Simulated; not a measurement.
# Tc of YbAl3 (Pm-3m) from its phonons, part 2 of 2

Wanted: λ, ω_log and Tc of YbAl3 (Pm-3m). The cell shown first is a relaxed one, from steps not shown here.

DFT PBEsol, scalar-relativistic, plane waves, PAW.

So far, coupling constant λ: step 2 (coupling and resistivity: q 2×2×2, k 6×6×6, scattering 8×8×8) 0.129. Also log mean phonon energy ħω_log (meV): step 2 20.4.

**3. Resistivity: q 2×2×2, k 6×6×6, scattering 12×12×12**

The next rung changes the scattering mesh, which samples the Fermi surface.

The input, input.yaml:

```yaml
crystal:
  lattice:
    - [4.1794522248, 0.0, 0.0]
    - [0.0, 4.1794522248, 0.0]
    - [0.0, 0.0, 4.1794522248]
  atoms:
    - { symbol: Yb, position: [0.0, 0.0, 0.0] }
    - { symbol: Al, position: [0.0, 0.5, 0.5] }
    - { symbol: Al, position: [0.5, 0.5, 0.0] }
    - { symbol: Al, position: [0.5, 0.0, 0.5] }
kpoints:
  mp_grid: { grid: [6, 6, 6] }
hamiltonian:
  xc: pbesol
scf:
  occupations: { method: methfessel_paxton, width: 0.2 }
output:
  eigenvalues: true
phonons:
  method: dfpt
  qmesh: [2, 2, 2]
  temperatures: { t_max: 1000, t_step: 50 }
  qpath:
    path:
      - [[0.0, 0.0, 0.0], [0.0, 0.5, 0.0], [0.5, 0.5, 0.0], [0.0, 0.0, 0.0], [0.5, 0.5, 0.5], [0.0, 0.5, 0.0]]
      - [[0.5, 0.5, 0.5], [0.5, 0.5, 0.0]]
    npoints: 10
  electrical_resistivity:
    mesh: [12, 12, 12]
    temperatures: [20.0, 50.0, 80.0, 100.0, 150.0, 200.0, 273.0, 300.0, 400.0, 500.0, 600.0, 800.0]
  superconductivity: { mesh: [12, 12, 12] }
```

Command:

```bash
dft run input.yaml --threads 8 --pin off --max-ram 16384MiB --backend cpu --events-out ev --progress --plain --runs-dir out
```

Numbers of over 12 decimals in the logs are rounded to 6 here.

Log:

```text
[...]
Crystal: 4 atoms, lattice volume = 73.006 Å³
Basis set: ecut = 420 eV, 1365 PW (Γ), exchange–correlation on 60×60×60 points (8 copies of the dense FFT grid, shifted against one another)
Bands: 21, of which v1, the nominal top of the filled ones, is band 17 counted from 1 (16 counted from 0)
Symmetry: 48 space group operations
k-points: 20 of 216
[...]
SCF iter   1: F=—  HF=-15252.669308 eV  |F-HF|=—  |Δ(HF+E_count)|=         —  Δρ=1.74e-1  dr2=1.91e1  ethr=3.10e-3  ⟨swp⟩=5.8  Hψ=2129  notcnv=0
[...]
SCF iter  12: F=-15251.635987 eV  HF=-15251.635987 eV  |F-HF|=5.46e-12  |Δ(HF+E_count)|=  1.82e-11  S|Δr|=    0.00e0  Δρ=4.03e-8  dr2=1.44e-12  ethr=1.00e-12  ⟨swp⟩=6.5  Hψ=2458  notcnv=0
SCF 1 converged in 12 iterations: F = -15251.635987 eV  dr2 = 1.44e-12
[...]
NSCF: frozen V_eff on 20 k-points
[...]
SCF iter   1: F=—  HF=-15252.669308 eV  |F-HF|=—  |Δ(HF+E_count)|=         —  Δρ=1.74e-1  dr2=1.91e1  ethr=3.10e-3  ⟨swp⟩=5.8  Hψ=2129  notcnv=0
[...]
SCF iter  12: F=-15251.635987 eV  HF=-15251.635987 eV  |F-HF|=5.46e-12  |Δ(HF+E_count)|=  1.82e-11  S|Δr|=    0.00e0  Δρ=4.03e-8  dr2=1.44e-12  ethr=1.00e-12  ⟨swp⟩=3.0  Hψ=1491  notcnv=0
SCF 2 converged in 12 iterations: F = -15251.635987 eV  dr2 = 1.44e-12
[...]
SCF converged after 12 iterations
[...]
Free energy (F): -15251.635987 eV
[...]
Internal energy: -15251.742853 eV  (E = F + TS)
E sigma→0 (E₀):  -15251.662704 eV
Entropy (-TS):   0.106866 eV (26.716 meV/atom)
Fermi energy:    10.184720 eV
[...]
--- Band table (eV; the first three rows and the last of 20) ---
  k-point 0: bands = [... 13 lower, 9.9431, 10.1686, 10.1686, 10.1686, 11.9088, 13.0282, 13.0282, 13.0282]
  k-point 1: bands = [... 13 lower, 9.9373, 10.1180, 10.1180, 10.2887, 12.5912, 12.5912, 13.0240, 13.1737]
  k-point 2: bands = [... 13 lower, 9.9265, 10.0061, 10.0061, 11.1950, 12.1866, 12.1913, 12.1913, 13.5193]
  k-point 19: bands = [... 13 lower, 9.9364, 9.9667, 9.9667, 9.9667, 10.0111, 11.5692, 15.6496, 15.6496]
[...]
ASR residual: 2.091e-5 → 0.000e0 eV/Å²; symmetrization residual: 1.762e-7 eV/Å²
  ASR residual per site (eV/Å²): 2.09e-5 1.30e-5 1.30e-5 1.30e-5
[...]
--- Phonons (arbitrary-q DFPT): 4 irreducible q on the 2×2×2 mesh ---
[...]
interpolated dispersion: 62 rows × 12 modes
[...]
--- Electrical resistivity: potentials and phonons of a 2×2×2 supercell ---
[...]
at the Fermi level of each mesh (of a tensor a third of its trace):
[...]
12×12×12                     0.9300              4.2452    0.1381    0.1633          20.235
          6×6×6                     9.1966              4.2549    1.9441    2.5303          26.396
          3×3×3                     0.8851              3.9679    0.1608    0.1957          20.918
  resistivity on the deck's mesh, µΩ·cm:
[...]
20.00     1.0691e-2              no     1.0691e-2     1.0691e-2     1.0691e-2       2.2504e-2         1.3407e-2
     50.00     3.8109e-1              no     3.8109e-1     3.8109e-1     3.8109e-1       5.4444e-1         3.5845e-1
     80.00      1.2741e0              no      1.2741e0      1.2741e0      1.2741e0        1.5872e0          1.1702e0
    100.00      2.0426e0              no      2.0426e0      2.0426e0      2.0426e0        2.4255e0          1.8911e0
    150.00      4.1429e0              no      4.1429e0      4.1429e0      4.1429e0        4.6289e0          3.9053e0
    200.00      6.2082e0              no      6.2082e0      6.2082e0      6.2082e0        6.7970e0          5.9030e0
    273.00      9.0949e0              no      9.0949e0      9.0949e0      9.0949e0        9.8599e0          8.6959e0
    300.00      1.0130e1              no      1.0130e1      1.0130e1      1.0130e1        1.0972e1          9.6963e0
    400.00      1.3891e1              no      1.3891e1      1.3891e1      1.3891e1        1.5030e1          1.3334e1
    500.00      1.7573e1              no      1.7573e1      1.7573e1      1.7573e1        1.9009e1          1.6899e1
    600.00      2.1167e1              no      2.1167e1      2.1167e1      2.1167e1        2.2870e1          2.0388e1
    800.00      2.8038e1              no      2.8038e1      2.8038e1      2.8038e1        3.0160e1          2.7095e1
[...]
vibrations of 8 cells: unjudged by the run; compare a larger repeat
[...]
--- Superconductivity: potentials and phonons of a 2×2×2 supercell ---
           mesh         λ    ħω_log (meV)  μ* declared at (meV)
       12×12×12    0.1381          20.235               24.161
          6×6×6    1.9441          26.396               27.744
          3×3×3    0.1608          20.918               24.356
  λ by the species' shares of the modes' patterns: Yb 0.0446, Al 0.0935
[...]
0.08      0.000         0.000    none_found    none_found    none_found    none_found     none_found
      0.10      0.000         0.000    none_found    none_found    none_found    none_found     none_found
      0.12      0.000         0.000    none_found    none_found    none_found    none_found     none_found
      0.13          -             -    none_found    none_found    none_found    none_found     none_found
      0.14          -             -    none_found    none_found    none_found    none_found     none_found
      0.16          -             -    none_found    none_found    none_found    none_found     none_found
      0.20          -             -    none_found    none_found    none_found    none_found     none_found
  none_found: no transition down to 0.1 K
[...]
vibrations of 8 cells: unjudged by the run; compare a larger repeat
[...]
```

Run time: 2.3 min. Hardware: 8 threads of Arm Neoverse V2, shared host; peak memory 3.6 GiB; 16 min of CPU time.

Numbers from this step:

```yaml
resistivity_at_300_k: 10.13 μΩ cm
coupling_constant_lambda: 0.1381
density_of_states_at_the_fermi_level: 0.93 states/eV a spin and cell
log_mean_phonon_energy_omega_log: 20.23 meV
transport_coupling_constant_lambda_tr: 0.1633, 0.1633, 0.1633 (xx, yy, zz)
drude_plasma_energy: 4.245, 4.245, 4.245 eV (xx, yy, zz)
resistivity_times_mean_free_path: 15.34, 15.34, 15.34 × 10⁻¹⁶ Ω m² (xx, yy, zz)
```

An empty cell: under 1 mK by a formula, or no transition down to the floor of the Eliashberg search. Transition temperatures:

| μ* | McMillan Tc (K) | Allen–Dynes Tc (K) |
| --- | --- | --- |
| 0.08 | - | - |
| 0.1 | - | - |
| 0.12 | - | - |
| 0.13 | - | - |
| 0.14 | - | - |
| 0.16 | - | - |
| 0.2 | - | - |

The Eliashberg function α²F has structure finer than the step of the table below, so its rows give means over 2.5 meV, whole bins alone (the curve runs from 0.139 to 35.5 meV). Peaks (meV: height): α²F 11.55: 0.0686, 15.17: 0.0587, 22.12: 0.0587, 27.97: 0.136, 30.19: 0.179, 32.70: 0.240; α²F tr 11.55: 0.105, 15.17: 0.0921, 22.12: 0.0554, 27.97: 0.162, 30.19: 0.191, 32.70: 0.225.

The Eliashberg function α²F by phonon energy; means over each step:

| phonon energy (meV) | α²F | α²F tr |
| --- | --- | --- |
| 2.5 | 1.8e-4 | 4.9e-5 |
| 5.0 | 0.00198 | 9.4e-4 |
| 7.5 | 0.00639 | 0.00541 |
| 10.0 | 0.0221 | 0.0288 |
| 12.5 | 0.0530 | 0.0808 |
| 15.0 | 0.0298 | 0.0458 |
| 17.5 | 0.0116 | 0.0153 |
| 20.0 | 0.0270 | 0.0311 |
| 22.5 | 0.0352 | 0.0319 |
| 25.0 | 0.0398 | 0.0422 |
| 27.5 | 0.0844 | 0.101 |
| 30.0 | 0.111 | 0.124 |
| 32.5 | 0.150 | 0.146 |

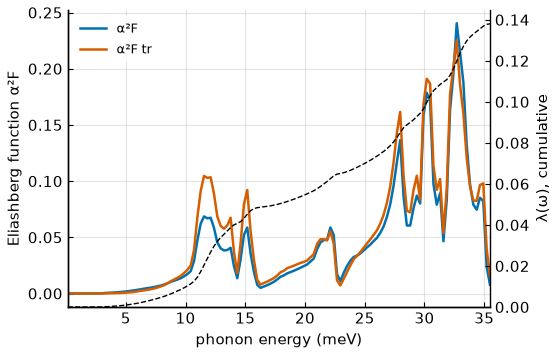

Eliashberg function α²F against phonon energy. The dashed line is the running λ.

The Eliashberg function α²F has structure finer than the step of the table below, so its rows give means over 2.5 meV, whole bins alone (the curve runs from 0.139 to 35.5 meV). Peaks (meV: height): α²F 11.55: 0.0686, 15.17: 0.0587, 22.12: 0.0587, 27.97: 0.136, 30.19: 0.179, 32.70: 0.240; Yb 11.55: 0.06, 15.17: 0.0564, 32.70: 0.0136; Al 22.12: 0.0548, 27.97: 0.136, 30.19: 0.176, 32.70: 0.227.

The Eliashberg function α²F by phonon energy; means over each step:

| phonon energy (meV) | α²F | Yb | Al |
| --- | --- | --- | --- |
| 2.5 | 1.8e-4 | 1.3e-4 | 4.4e-5 |
| 5.0 | 0.00198 | 0.00141 | 5.8e-4 |
| 7.5 | 0.00639 | 0.00471 | 0.00168 |
| 10.0 | 0.0221 | 0.0181 | 0.00401 |
| 12.5 | 0.0530 | 0.0471 | 0.00586 |
| 15.0 | 0.0298 | 0.0275 | 0.00238 |
| 17.5 | 0.0116 | 9.8e-5 | 0.0115 |
| 20.0 | 0.0270 | 9.1e-4 | 0.0261 |
| 22.5 | 0.0352 | 0.00253 | 0.0327 |
| 25.0 | 0.0398 | 0.00114 | 0.0386 |
| 27.5 | 0.0844 | 4.4e-4 | 0.0839 |
| 30.0 | 0.111 | 0.00148 | 0.109 |
| 32.5 | 0.150 | 0.00726 | 0.143 |

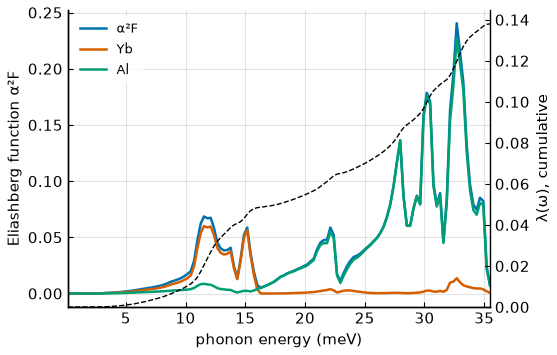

Eliashberg function α²F against phonon energy. The dashed line is the running λ.

**4. Outcome**

| Item | Value |
| --- | --- |
| meshes | q 2×2×2, k 6×6×6, scattering 12×12×12 |
| coupling constant λ | 0.138 |
| log mean phonon energy ħω_log | 20.2 meV |

In the last run (PBEsol, q 2×2×2, k 6×6×6, scattering 12×12×12), with λ = 0.14 and ħω_log = 20.2 meV, Tc at μ* = 0.13 is under 1 mK by the formulas. In that run Allen and Dynes's formula gives no transition above 0.05 K at μ* = 0.10 or more. By the run's own test λ is not converged in the fine mesh: it moves by 1308 % between the two finest, and by up to 4500 % in the other runs. The run's transport test calls it not converged in the mesh; ρ(300 K) moves by 9 % in the component that moves most. Over the runs, λ takes the values 0.129 and 0.138, in the order shown. In this family the pairing and the mass enhancement may come from spin or valence fluctuations and not from phonons. μ* is a typed number, phonons are harmonic, and spin fluctuations are left out; with λ this near or under μ*(1 + 0.62 λ), the formulas give Tc only to its order of magnitude, or none.

[Logs are printed without paths, hosts, clocks, repeated set-up lines and the standing remarks that a program may print on its own settings, such as how far it seeks lower states.]

[Hosts, paths, dates, database ids (printed as entryN), source tags and the programs' standing remarks are cut or masked in the printed files.]
